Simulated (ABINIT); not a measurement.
# AlAs (F-43m): G0W0 in ABINIT against the k mesh, part 2 of 2

How does the gap of AlAs (F-43m) converge in the k mesh?

ABINIT 10.8.3; LDA and many-body steps on it, plane waves. Known limits of the many-body steps: not at the basis limit; exchange with frozen shells missing; no spin-orbit coupling; coarse k mesh.

So far. Step 4 (Empty states on the mesh, 6×6×6 mesh, 31 bands): On this mesh the gap is 1.351 eV. Step 5 (Screening, 2×2×2 mesh, 27 bands, screening to 106.1 eV): Local fields lower ε∞ by 17 %. On a Γ-centred mesh this coarse the value itself is usually too large, while a short band sum pulls it down.

## (8) 4×4×4

The self-energy is evaluated for the states that the input lists, and the levels follow from it, in one-shot runs by the linearised quasiparticle equation.

This step: G0W0 on LDA, plane waves, norm-conserving pseudopotentials.

The input, run.abi:

```
acell 3*1.0 Angstrom
rprim 
  0.000000000000 2.830400000000 2.830400000000
  2.830400000000 0.000000000000 2.830400000000
  2.830400000000 2.830400000000 -0.000000000000
ntypat 2
znucl 13 33
natom 2
typat 1 2
xred 
  0.000000000000 0.000000000000 0.000000000000
  0.250000000000 0.250000000000 0.250000000000
pp_dirpath "pseudos"
pseudos "Al.upf, As.upf"
ecut 34
ngkpt 4 4 4
nshiftk 1
shiftk 0 0 0
kptopt 1
chksymbreak 0
istwfk *1
occopt 1
irdwfk 1
optdriver 4
nband 27
gwcalctyp 0
ecutsigx 34
symsigma 1
nkptgw 2
kptgw 
  0.0000000000 0.0000000000 0.0000000000
  0.5000000000 0.5000000000 0.0000000000
bdgw 
  7 13
  8 11
ecuteps 3.9
irdscr 1
ppmodel 1
indata_prefix "in"
outdata_prefix "out"
tmpdata_prefix "tmp"
```

Run with:

```bash
OMP_NUM_THREADS=1 mpirun -n 4 abinit run.abi > log
```

Numbers of over 12 decimals in the logs are rounded to 6 here.

The log of the run:

```text
.Version 10.8.3 of ABINIT. v10.8.2 released Aug 2026.

 Symmetries : space group F-4 3 m (#216); Bravais cF (face-center cubic)
[... echo of the input left out ...]
== DATASET  1 ==================================================================
-   mpi_nproc: 4, omp_nthreads: 1 (-1 if OMP is not activated)

--- !DatasetInfo
iteration_state: {dtset: 1, }
dimensions: {natom: 2, nkpt: 8, mband: 27, nsppol: 1, nspinor: 1, nspden: 1, mpw: 2914, }
cutoff_energies: {ecut:  34.0, pawecutdg:  -1.0, }
electrons: {nelect:   1.80000000E+01, charge:   0.00000000E+00, occopt:   1.00000000E+00, tsmear:   1.00000000E-02, }

 SIGMA: Calculation of the GW corrections

 Based on a program developped by R.W. Godby, V. Olevano, G. Onida, and L. Reining.
 Incorporated in ABINIT by V. Olevano, G.-M. Rignanese, and M. Torrent.
.Using double precision arithmetic ; gwpc =  8

[... cell and pseudopotentials left out ...]
--------------------------------------------------------------------------------

 ==== K-mesh for the wavefunctions ====
 Number of points in the irreducible wedge :     8
[... list of points left out ...]
 Together with 24 symmetry operations and time-reversal symmetry
 yields    64 points in the full Brillouin Zone.

 ==== Q-mesh for screening function ====
 Number of points in the irreducible wedge :     8
[... list of points left out ...]
 Together with 24 symmetry operations and time-reversal symmetry
 yields    64 points in the full Brillouin Zone.

 vcoul_init : cutoff-mode = AUXILIARY_FUNCTION
 q-points for optical limit:   1
     1)      0.000010    0.000020    0.000030
 setmesh: FFT mesh size selected  =    40x   40x   40
          total number of points  =        64000

 Number of electrons calculated from density =   18.0000; Expected =   18.0000
[...]
number of omega for Sigma on real axis              0
 max omega for Sigma on real axis  [eV]           0.00
 zcut for avoiding poles [eV]                     0.10

 EPSILON^-1 parameters (SCR file):
 dimension of the eps^-1 matrix on file            113
 dimension of the eps^-1 matrix used               113
 number of plane-waves for wavefunctions          2891
 number of bands                                    27
 number of q-points in IBZ                           8
 number of frequencies                               2
 number of real frequencies                          1
 number of imag frequencies                          1

 matrix elements of self-energy operator (all in [eV])

 Perturbative Calculation

--- !SelfEnergy_ee
iteration_state: {dtset: 1, }
kpoint     : [   0.000,    0.000,    0.000, ]
spin       : 1
KS_gap     :    1.835
QP_gap     :    2.868
Delta_QP_KS:    1.034
data: !SigmaeeData |
     Band     E0 <VxcDFT>   SigX SigC(E0)      Z dSigC/dE  Sig(E)    E-E0       E
        7   3.709 -12.770 -15.317   2.225   0.787  -0.270 -13.023  -0.253   3.456
        8   3.709 -12.770 -15.317   2.225   0.787  -0.270 -13.023  -0.253   3.456
        9   3.709 -12.770 -15.317   2.225   0.787  -0.270 -13.023  -0.253   3.456
[...]
--- !SelfEnergy_ee
iteration_state: {dtset: 1, }
kpoint     : [   0.500,    0.500,    0.000, ]
spin       : 1
KS_gap     :    3.523
QP_gap     :    4.505
Delta_QP_KS:    0.981
data: !SigmaeeData |
     Band     E0 <VxcDFT>   SigX SigC(E0)      Z dSigC/dE  Sig(E)    E-E0       E
[...]
10   5.060  -8.534  -4.576  -3.248   0.803  -0.245  -7.963   0.570   5.630
       11   5.922  -9.156  -5.076  -3.195   0.801  -0.248  -8.446   0.710   6.632

== END DATASET(S) ==============================================================
================================================================================

 -outvars: echo values of variables after computation  --------
           etotal      0.0000000000E+00
            nband          27
             nkpt           8
          spgroup         216
 [... the other variables as echoed above ...]

 Calculation completed.
```

Wall time 3.4 s (4 MPI ranks of Arm Neoverse V1, shared host); peak memory 0.49 GiB.

This step gave:

```yaml
g0w0_gap_on_the_points_computed: 2.174 eV
starting_gap_on_the_mesh: 1.351 eV
k_of_the_valence_top: 0, 0, 0
k_of_the_conduction_bottom: 0.5, 0.5, 0
z_at_the_valence_top: 0.787
z_at_the_conduction_bottom: 0.803
least_direct_g0w0_gap_on_the_computed_points: 2.868 eV
```

The gap on the mesh goes from 1.35 eV to 2.17 eV, a correction of +0.82 eV.

## (9) Screening, 6×6×6 mesh, 27 bands, screening to 106.1 eV

This step: RPA screening on LDA, plane waves, norm-conserving pseudopotentials.

Changes to run.abi since step 8:

```diff
@@ -15,3 +15,3 @@
 ecut 34
-ngkpt 4 4 4
+ngkpt 6 6 6
 nshiftk 1
@@ -23,17 +23,8 @@
 irdwfk 1
-optdriver 4
+optdriver 3
 nband 27
-gwcalctyp 0
-ecutsigx 34
-symsigma 1
-nkptgw 2
-kptgw 
-  0.0000000000 0.0000000000 0.0000000000
-  0.5000000000 0.5000000000 0.0000000000
-bdgw 
-  7 13
-  8 11
 ecuteps 3.9
-irdscr 1
-ppmodel 1
+inclvkb 2
+awtr 1
+symchi 1
 indata_prefix "in"
```

The log of the run:

```text
.Version 10.8.3 of ABINIT. v10.8.2 released Aug 2026.

 Symmetries : space group F-4 3 m (#216); Bravais cF (face-center cubic)
[... echo of the input left out ...]
== DATASET  1 ==================================================================
-   mpi_nproc: 4, omp_nthreads: 1 (-1 if OMP is not activated)

--- !DatasetInfo
iteration_state: {dtset: 1, }
dimensions: {natom: 2, nkpt: 16, mband: 27, nsppol: 1, nspinor: 1, nspden: 1, mpw: 2914, }
cutoff_energies: {ecut:  34.0, pawecutdg:  -1.0, }
[...]
--------------------------------------------------------------------------------
[... chi0 elements left out ...]
 For q-point:  0.000010 0.000020 0.000030
  dielectric constant =  10.8342
  dielectric constant without local fields =  12.2906

  Average fulfillment of the sum rule on Im[epsilon] for q-point    1 :     26.87  [%]
[... wings left out ...]
  q-point number  2        q = ( 0.166667, 0.000000, 0.000000) [r.l.u.]
--------------------------------------------------------------------------------
[... chi0 elements left out ...]
  Average fulfillment of the sum rule on Im[epsilon] for q-point    2 :     46.02  [%]

 [... 14 further q-points ...]
```

Wall time 23 s (4 MPI ranks); peak memory 0.63 GiB.

This step gave:

```yaml
eps_infinity_with_local_fields_on_this_mesh_along_the_program_s_q_direction: 10.83
the_same_without_local_fields: 12.29
plasma_frequency: 23.39 eV
plane_waves_in_the_screening_matrix: 113
```

## (10) 6×6×6

This step: G0W0 on LDA, plane waves, norm-conserving pseudopotentials.

Changes to run.abi since step 9:

```diff
@@ -23,8 +23,17 @@
 irdwfk 1
-optdriver 3
+optdriver 4
 nband 27
+gwcalctyp 0
+ecutsigx 34
+symsigma 1
+nkptgw 2
+kptgw 
+  0.0000000000 0.0000000000 0.0000000000
+  0.5000000000 0.5000000000 0.0000000000
+bdgw 
+  7 13
+  8 11
 ecuteps 3.9
-inclvkb 2
-awtr 1
-symchi 1
+irdscr 1
+ppmodel 1
 indata_prefix "in"
```

The log of the run:

```text
.Version 10.8.3 of ABINIT. v10.8.2 released Aug 2026.

 Symmetries : space group F-4 3 m (#216); Bravais cF (face-center cubic)
[... echo of the input left out ...]
== DATASET  1 ==================================================================
-   mpi_nproc: 4, omp_nthreads: 1 (-1 if OMP is not activated)

--- !DatasetInfo
iteration_state: {dtset: 1, }
dimensions: {natom: 2, nkpt: 16, mband: 27, nsppol: 1, nspinor: 1, nspden: 1, mpw: 2914, }
cutoff_energies: {ecut:  34.0, pawecutdg:  -1.0, }
[...]
Band     E0 <VxcDFT>   SigX SigC(E0)      Z dSigC/dE  Sig(E)    E-E0       E
[...]
10   5.060  -8.558  -4.738  -3.125   0.802  -0.247  -8.001   0.557   5.617
       11   5.922  -9.172  -5.219  -3.088   0.800  -0.250  -8.479   0.693   6.615

== END DATASET(S) ==============================================================
================================================================================

 -outvars: echo values of variables after computation  --------
           etotal      0.0000000000E+00
            nband          27
             nkpt          16
          spgroup         216
 [... the other variables as echoed above ...]

 Calculation completed.
```

Wall time 4.5 s (4 MPI ranks); peak memory 0.76 GiB; 18 s of CPU time.

This step gave:

| Item | Value |
| --- | --- |
| G0W0 gap on the points computed | 2.19 eV |
| starting gap on the mesh | 1.351 eV |
| k of the valence top | 0, 0, 0 |
| k of the conduction bottom | 0.5, 0.5, 0 |
| least direct G0W0 gap on the computed points | 2.863 eV |

Against the run before, the gap moves by +0.016 eV.

## (11) Side by side

Times are wall times on 4 MPI ranks of Arm Neoverse V1, shared host, good to a factor of about two. A run's time includes the screening step that it read.

```tsv
run	mesh	bands	screening cutoff (eV)	DFT gap (eV)	gap on the mesh (eV)	direct (eV)	ε∞ used	time
2×2×2	2×2×2	27	106.1	1.351	2.144	2.946	42.55	5.3 s
4×4×4	4×4×4	27	106.1	1.351	2.174	2.868	15.72	8.7 s
6×6×6	6×6×6	27	106.1	1.351	2.190	2.863	10.83	27 s
```

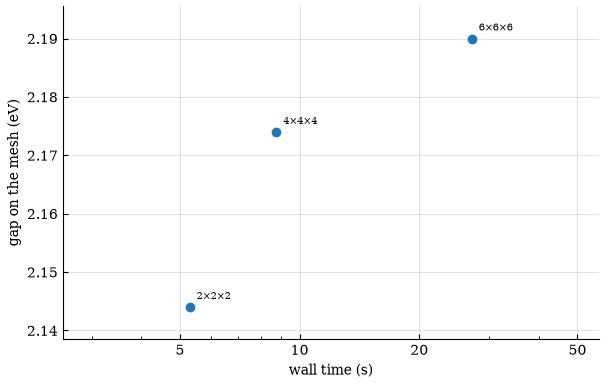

Result against wall time.

## (12) Outcome

* 2×2×2: 2.144 eV
* 4×4×4: 2.174 eV
* 6×6×6: 2.190 eV
* known limits: not at the basis limit; exchange with frozen shells missing; no spin-orbit coupling; coarse k mesh

The setting moved: k mesh. From 2×2×2 to 6×6×6 the gap moves by +0.05 eV, for 5.1 times the time. The last step still moves it by +0.016 eV. Bands and screening cutoff are coupled, so a series along one setting does not show full convergence. Bands and cutoff are finite, so the gap is not at the basis limit. The miss can reach some tenths of an eV and take either sign; the mesh is an error of its own. In the G0W0 runs levels were corrected at 2 k points alone, so a gap called «on the mesh» is the least over those, and an edge elsewhere would be missed. The 2×2×2 mesh is coarse for this cell, which bears on the long-range parts of exchange and screening. The norm-conserving file of at least one element keeps a d shell over frozen s and p shells of the same row. Exchange with those shells is missing from the self-energy, an error of 0.3 to 0.9 eV in cases checked, whose sign depends on which edge lies on those atoms. The many-body steps are scalar-relativistic: spin-orbit coupling is not in them.

[Paths, hosts, dates, memory and timing lines, banners, echoed tables and standing remarks are left out of the program output.]

[Logs are printed without paths, hosts, clocks, repeated set-up lines and the standing remarks that a program may print on its own settings, such as how far it seeks lower states.]

[Runs of the session that timed out or met a known fault of the program may be left out.]

[Hosts, paths, dates, database ids (printed as entryN), source tags and the programs' standing remarks are cut or masked in the printed files.]

[G0W0 gaps are taken among the corrected bands and points alone; a level outside them can change the order at an edge.]

[Where the unnamed code stands beside ABINIT at settings called matched, ABINIT's density can come from a denser mesh and the files from another edition; pairs whose starting gaps differed by over 0.03 eV were left out, so agreement reads better than it is.]
